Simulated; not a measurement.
# TiRe: a two-dimensional strain map, part 3 of 3

The task, for TiRe: strain the cell in the xy plane and along z independently.

DFT PBEsol, scalar-relativistic, plane waves, PAW. The steps go on from the part before.

## (21) At p = 0.040, q = 0.080

The input, input.yaml:

```yaml
crystal:
  lattice:
    - [3.24272, 0.0, 0.0]
    - [0.0, 3.24272, 0.0]
    - [0.0, 0.0, 3.36744]
  atoms:
    - { symbol: Ti, position: [0.5, 0.5, 0.5] }
    - { symbol: Re, position: [0.0, 0.0, 0.0] }
basis:
  ecutwfc: 420
kpoints:
  mp_grid: { grid: [16, 16, 16] }
hamiltonian:
  xc: pbesol
scf:
  occupations: { method: gaussian, width: 0.15 }
output:
  forces: true
  stress: true
  eigenvalues: true
  write_density: true
  write_potential: true
  elf: true
  volumetric_format: npy
```

Command:

```
$ dft run input.yaml --threads 1 --pin off --max-ram 2560MiB --backend cpu --events-out ev --progress --plain --runs-dir out
```

Output, cut to the lines that bear on the results:

```text
Warning: RAYON_NUM_THREADS=1 ignored (pool sized by the plan → 1); use --threads N
[...]
Pseudopotentials: kind: paw
Pseudopotential: Ti, paw, valence charge 12, recommended cutoff 420 eV (normal), Ti.paw
Pseudopotential: Re, paw, valence charge 15, recommended cutoff 420 eV (normal), Re.paw
Functional definition: PBEsol
[...]
Crystal: 2 atoms, lattice volume = 35.409 Å³
[...]
  atom   2  Re    -0.00000000     0.00000000     0.00000000
[...]
--- Stress (GPa, compression-positive) ---
      -29.717463      -0.000000       0.000000
       -0.000000     -29.717463      -0.000000
        0.000000      -0.000000     -33.723155
  P = ⅓ Tr σ = -31.0527 GPa (-310.527 kbar)
--- Band table (eV; the first three rows and the last of 405) ---
  k-point 0: bands = ["-63.7553", "-40.7178", "-25.5514", "-25.5300", "-25.5300", "-17.0047", "-16.9827", "-16.9827", "8.5004", "12.2091", "12.2690", "15.4657", "15.4657", "15.7717", "17.8006", "18.1492", "19.3711", "19.4621"]
[...]
```

It took 15 s on 1 thread of Arm Neoverse V1, shared host; peak memory 0.47 GiB.

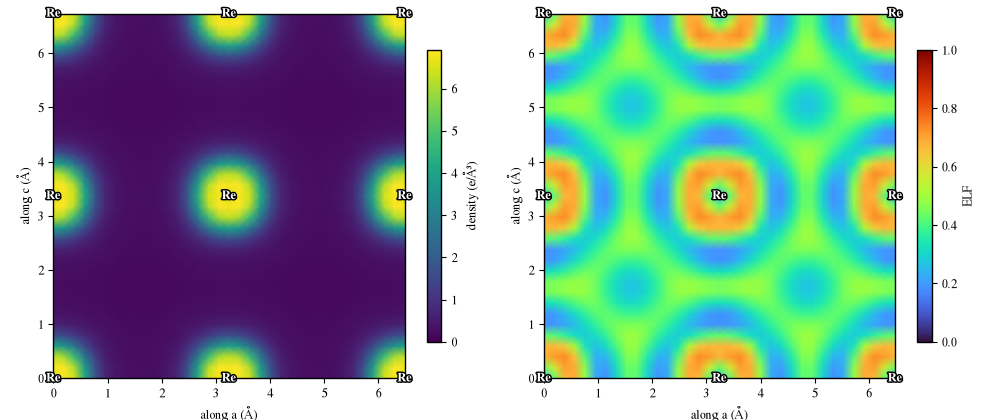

Density (left) and ELF (right) in a lattice plane of the grid's cell (edges 3.24 and 3.37 Å, at 0.000 of the third edge), which holds Re. Only atoms in the plane are labelled. Both are smooth fields of the valence electrons: close to the nuclei they are not physical.

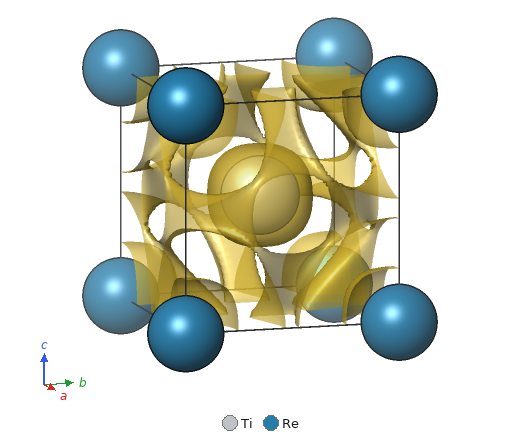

Surface of ELF = 0.42, drawn in one cell.

The highest ELF values outside the cores: 0.48 between the atoms, 1.7 Å from Re.

## (22) At p = 0.080, q = -0.040

input.yaml, as its differences from that of step 21:

```diff
@@ -2,5 +2,5 @@
   lattice:
-    - [3.24272, 0.0, 0.0]
-    - [0.0, 3.24272, 0.0]
-    - [0.0, 0.0, 3.36744]
+    - [3.36744, 0.0, 0.0]
+    - [0.0, 3.36744, 0.0]
+    - [0.0, 0.0, 2.99328]
   atoms:
```

Command:

```
$ dft run input.yaml --threads 1 --pin off --max-ram 2560MiB --backend cpu --events-out ev --progress --plain --runs-dir out
```

Output, cut to the lines that bear on the results:

```text
Warning: RAYON_NUM_THREADS=1 ignored (pool sized by the plan → 1); use --threads N
[...]
[... 4 set-up lines as earlier in the session ...]
[...]
Crystal: 2 atoms, lattice volume = 33.943 Å³
[...]
  atom   2  Re    -0.00000000     0.00000000     0.00000000
[...]
--- Stress (GPa, compression-positive) ---
      -30.011668       0.000000       0.000000
        0.000000     -30.011668       0.000000
        0.000000       0.000000     -14.858264
  P = ⅓ Tr σ = -24.9605 GPa (-249.605 kbar)
--- Band table (eV; the first three rows and the last of 405) ---
  k-point 0: bands = ["-62.9122", "-39.7938", "-24.7322", "-24.7322", "-24.6072", "-16.0925", "-16.0925", "-15.9865", "9.1474", "12.7498", "12.8992", "15.6961", "16.8436", "16.8436", "18.1737", "19.4398", "20.3971", "20.3971"]
[...]
```

Run time: 15 s. Hardware: 1 thread of Arm Neoverse V1, shared host; peak memory 0.46 GiB.

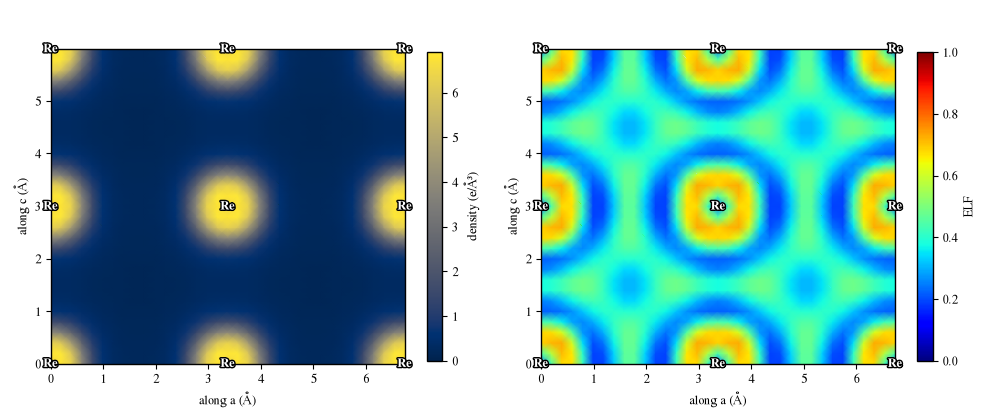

Density (left) and ELF (right) in a lattice plane of the grid's cell (edges 3.37 and 2.99 Å, at 0.000 of the third edge), which holds Re. Only atoms in the plane are labelled. Both are smooth fields of the valence electrons: close to the nuclei they are not physical.

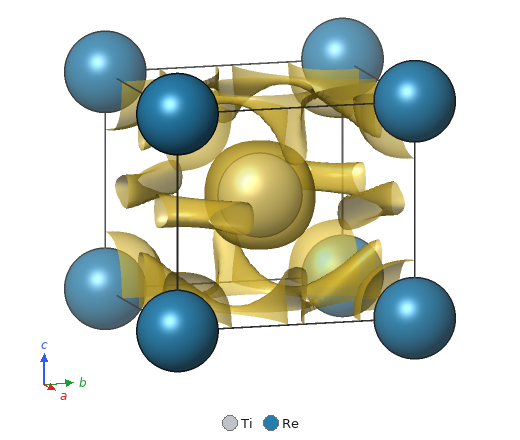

Surface of ELF = 0.45, drawn in one cell.

The highest ELF values outside the cores: 0.51 between the atoms, 1.7 Å from Re.

## (23) Point p = 0.080, q = 0.040

input.yaml, as its differences from that of step 22:

```diff
@@ -4,3 +4,3 @@
     - [0.0, 3.36744, 0.0]
-    - [0.0, 0.0, 2.99328]
+    - [0.0, 0.0, 3.24272]
   atoms:
```

Command:

```
$ dft run input.yaml --threads 1 --pin off --max-ram 2560MiB --backend cpu --events-out ev --progress --plain --runs-dir out
```

Output, cut to the lines that bear on the results:

```text
[...]
SCF converged after 6 iterations
Free energy (F): -13210.954000 eV
[...]
E sigma→0 (E₀):  -13210.941876 eV
Entropy (-TS):   -0.024249 eV (-12.124 meV/atom)
Fermi energy:    14.803672 eV
[...]
--- Forces (eV/Å), atoms counted from 1 ---
  atom   1  Ti     0.00000000     0.00000000     0.00000000
  atom   2  Re    -0.00000000    -0.00000000     0.00000000
[...]
--- Stress (GPa, compression-positive) ---
      -35.493620       0.000000       0.000000
        0.000000     -35.493620       0.000000
        0.000000       0.000000     -32.178162
  P = ⅓ Tr σ = -34.3885 GPa (-343.885 kbar)
--- Band table (eV; the first three rows and the last of 405) ---
  k-point 0: bands = ["-64.5067", "-41.5348", "-26.2876", "-26.2876", "-26.2680", "-17.8119", "-17.8119", "-17.7903", "7.9461", "11.6896", "11.7379", "14.6563", "14.9642", "14.9642", "16.9850", "17.3334", "18.4971", "18.4971"]
[...]
```

Run time: 16 s. Hardware: 1 thread of Arm Neoverse V1, shared host; peak memory 0.47 GiB.

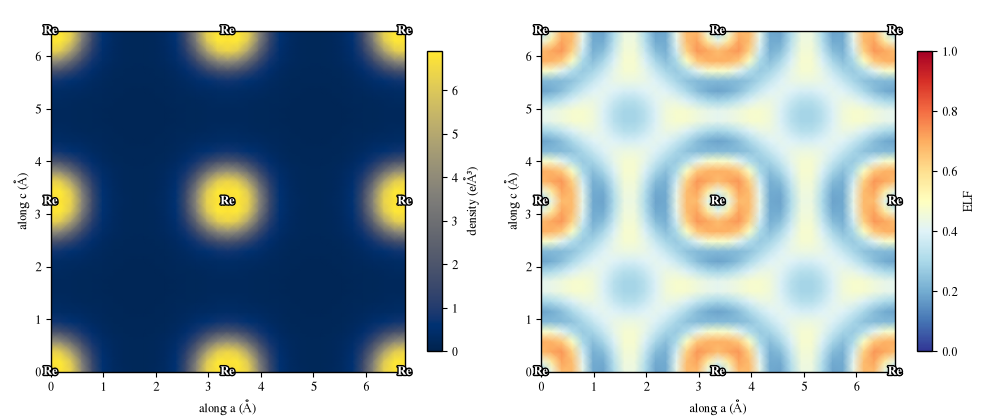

Density (left) and ELF (right) in a lattice plane of the grid's cell (edges 3.37 and 3.24 Å, at 0.000 of the third edge), which holds Re. Only atoms in the plane are labelled. Both are smooth fields of the valence electrons: close to the nuclei they are not physical.

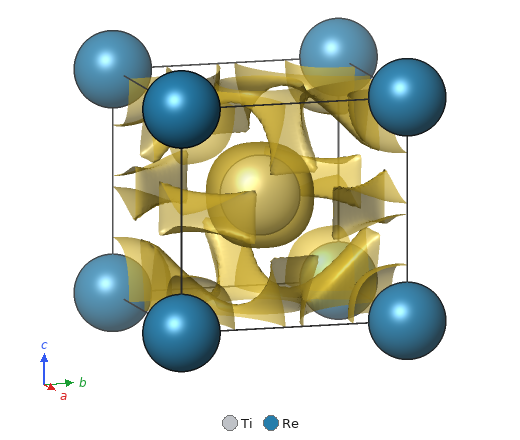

Surface of ELF = 0.42, drawn in one cell.

The highest ELF values outside the cores: 0.48 between the atoms, 1.7 Å from Re.

## (24) p = -0.040, q = -0.040

input.yaml, as its differences from that of step 23:

```diff
@@ -2,5 +2,5 @@
   lattice:
-    - [3.36744, 0.0, 0.0]
-    - [0.0, 3.36744, 0.0]
-    - [0.0, 0.0, 3.24272]
+    - [2.99328, 0.0, 0.0]
+    - [0.0, 2.99328, 0.0]
+    - [0.0, 0.0, 2.99328]
   atoms:
@@ -20,5 +20 @@
   eigenvalues: true
-  write_density: true
-  write_potential: true
-  elf: true
-  volumetric_format: npy
```

Command:

```
$ dft run input.yaml --threads 1 --pin off --max-ram 2560MiB --backend cpu --events-out ev --progress --plain --runs-dir out
```

Output, cut to the lines that bear on the results:

```text
[...]
SCF converged after 6 iterations
Free energy (F): -13211.751541 eV
[...]
E sigma→0 (E₀):  -13211.745164 eV
Entropy (-TS):   -0.012754 eV (-6.377 meV/atom)
Fermi energy:    21.619693 eV
[...]
--- Forces (eV/Å), atoms counted from 1 ---
  atom   1  Ti     0.00000000    -0.00000000     0.00000000
  atom   2  Re    -0.00000000    -0.00000000    -0.00000000
[...]
--- Stress (GPa, compression-positive) ---
       26.157268       0.000000       0.000000
        0.000000      26.157268       0.000000
        0.000000       0.000000      26.157268
  P = ⅓ Tr σ = 26.1573 GPa (261.573 kbar)
--- Band table (eV; the first three rows and the last of 165) ---
  k-point 0: bands = ["-57.4337", "-33.8974", "-19.2943", "-19.2943", "-19.2943", "-10.1607", "-10.1607", "-10.1607", "13.5054", "16.5715", "16.5715", "21.4845", "21.4845", "21.4845", "24.8458", "24.8458", "27.1432", "27.1432"]
[...]
```

It took 4.2 s on 1 thread of Arm Neoverse V1, shared host; peak memory 0.36 GiB.

## (25) p = -0.040, q = 0.040

input.yaml, as its differences from that of step 24:

```diff
@@ -4,3 +4,3 @@
     - [0.0, 2.99328, 0.0]
-    - [0.0, 0.0, 2.99328]
+    - [0.0, 0.0, 3.24272]
   atoms:
```

Command:

```
$ dft run input.yaml --threads 1 --pin off --max-ram 2560MiB --backend cpu --events-out ev --progress --plain --runs-dir out
```

Output, cut to the lines that bear on the results:

```text
Warning: RAYON_NUM_THREADS=1 ignored (pool sized by the plan → 1); use --threads N
[...]
[... 4 set-up lines as earlier in the session ...]
[...]
Crystal: 2 atoms, lattice volume = 29.054 Å³
[...]
  atom   2  Re    -0.00000000     0.00000000     0.00000000
[...]
--- Stress (GPa, compression-positive) ---
        8.402749       0.000000       0.000000
        0.000000       8.402749       0.000000
        0.000000       0.000000      -7.307149
  P = ⅓ Tr σ = 3.1661 GPa (31.661 kbar)
--- Band table (eV; the first three rows and the last of 405) ---
  k-point 0: bands = ["-59.4008", "-36.0195", "-21.2961", "-21.1941", "-21.1941", "-12.3441", "-12.2581", "-12.2581", "11.8720", "15.1504", "15.3267", "19.4180", "19.4180", "20.2446", "22.1586", "23.1244", "24.5622", "24.8100"]
[...]
```

Wall time 10 s (1 thread of Arm Neoverse V1, shared host); peak memory 0.45 GiB.

## (26) p = 0.040, q = -0.040

input.yaml, as its differences from that of step 25:

```diff
@@ -2,5 +2,5 @@
   lattice:
-    - [2.99328, 0.0, 0.0]
-    - [0.0, 2.99328, 0.0]
-    - [0.0, 0.0, 3.24272]
+    - [3.24272, 0.0, 0.0]
+    - [0.0, 3.24272, 0.0]
+    - [0.0, 0.0, 2.99328]
   atoms:
```

Command:

```
$ dft run input.yaml --threads 1 --pin off --max-ram 2560MiB --backend cpu --events-out ev --progress --plain --runs-dir out
```

Output, cut to the lines that bear on the results:

```text
[...]
SCF converged after 6 iterations
Free energy (F): -13211.766286 eV
[...]
E sigma→0 (E₀):  -13211.756857 eV
Entropy (-TS):   -0.018857 eV (-9.429 meV/atom)
Fermi energy:    17.963960 eV
[...]
--- Forces (eV/Å), atoms counted from 1 ---
  atom   1  Ti     0.00000000    -0.00000000    -0.00000000
  atom   2  Re    -0.00000000     0.00000000     0.00000000
[...]
--- Stress (GPa, compression-positive) ---
      -18.511124      -0.000000       0.000000
       -0.000000     -18.511124      -0.000000
        0.000000      -0.000000      -5.332838
  P = ⅓ Tr σ = -14.1184 GPa (-141.184 kbar)
--- Band table (eV; the first three rows and the last of 405) ---
  k-point 0: bands = ["-61.2707", "-38.0134", "-23.1058", "-23.1058", "-23.0090", "-14.3126", "-14.3126", "-14.2266", "10.4047", "13.8969", "14.0309", "17.3877", "18.2287", "18.2287", "20.1626", "21.1218", "22.3949", "22.3949"]
[...]
```

Run time: 11 s. Hardware: 1 thread of Arm Neoverse V1, shared host; peak memory 0.46 GiB.

## (27) At p = 0.040, q = 0.040

input.yaml, as its differences from that of step 26:

```diff
@@ -4,3 +4,3 @@
     - [0.0, 3.24272, 0.0]
-    - [0.0, 0.0, 2.99328]
+    - [0.0, 0.0, 3.24272]
   atoms:
```

Command:

```
$ dft run input.yaml --threads 1 --pin off --max-ram 2560MiB --backend cpu --events-out ev --progress --plain --runs-dir out
```

Output, cut to the lines that bear on the results:

```text
[...]
SCF converged after 6 iterations
Free energy (F): -13211.481879 eV
[...]
E sigma→0 (E₀):  -13211.470847 eV
Entropy (-TS):   -0.022064 eV (-11.032 meV/atom)
Fermi energy:    16.228579 eV
[...]
--- Forces (eV/Å), atoms counted from 1 ---
  atom   1  Ti     0.00000000    -0.00000000     0.00000000
  atom   2  Re    -0.00000000     0.00000000    -0.00000000
[...]
--- Stress (GPa, compression-positive) ---
      -27.002767       0.000000       0.000000
        0.000000     -27.002767       0.000000
        0.000000       0.000000     -27.002767
  P = ⅓ Tr σ = -27.0028 GPa (-270.028 kbar)
--- Band table (eV; the first three rows and the last of 165) ---
  k-point 0: bands = ["-62.9804", "-39.8759", "-24.7712", "-24.7712", "-24.7712", "-16.1510", "-16.1510", "-16.1510", "9.0821", "12.7787", "12.7787", "16.2854", "16.2854", "16.2854", "18.8288", "18.8288", "20.3676", "20.3676"]
[...]
```

Run time: 4.5 s. Hardware: 1 thread of Arm Neoverse V1, shared host; peak memory 0.37 GiB.

## (28) Results of the scan

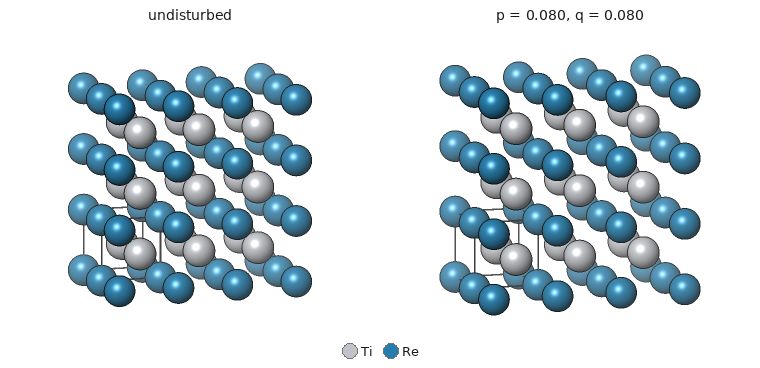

The undisturbed cell and the costliest point of the scan, at one scale, with neighbouring cells.

Energy above the undisturbed cell in meV/atom; points alike by symmetry are filled in, and a dash was not computed:

```csv
p \ q,-0.080,-0.040,0.000,0.040,0.080
-0.080,600.0,387.6,260.3,198.5,187.1
-0.040,216.6,82.4,25.7,26.9,72.8
0.000,66.5,-1.0,0.0,51.5,141.2
0.040,86.0,75.0,124.0,217.2,342.1
0.080,227.2,265.6,354.3,481.1,634.7
```

Pressure in GPa:

| p \ q | -0.080 | -0.040 | 0.000 | 0.040 | 0.080 |
| --- | --- | --- | --- | --- | --- |
| -0.080 | 82.4 | 61.2 | 44.2 | 30.3 | 18.9 |
| -0.040 | 42.6 | 26.2 | 13.3 | 3.2 | -5.0 |
| 0.000 | 15.0 | 2.2 | -7.6 | -15.1 | -20.9 |
| 0.040 | -4.3 | -14.1 | -21.5 | -27.0 | -31.1 |
| 0.080 | -17.4 | -25.0 | -30.5 | -34.4 | -37.1 |

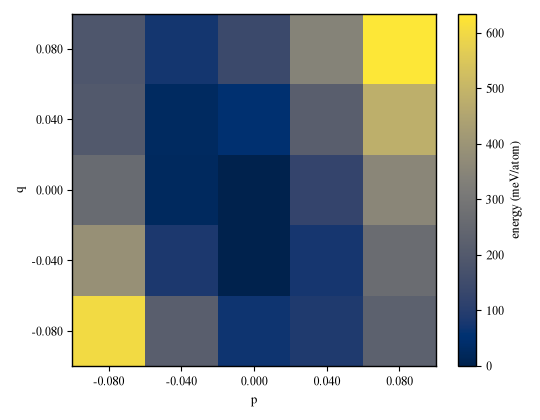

The energy map; blank cells were not computed.

## (29) Outcome

The summary covers parts 1 to 3.

| quantity | value |
| --- | --- |
| highest point | 634.7 meV/atom at (p, q) = (0.080, 0.080) |
| lowest point away from the origin | -1.0 meV/atom at (0.000, -0.040) |

What this shows: Of the points run, the lowest is (0.000, -0.040), 1.0 meV/atom below the undisturbed cell, which was taken as given and not relaxed at this level. At |p| = |q| = 0.080, points where p and q have the same sign cost 617.4 meV/atom on average, those of opposite sign 207.2: stretching in the plane is cheaper with a contraction along z. Spin-orbit coupling is left out for Re.
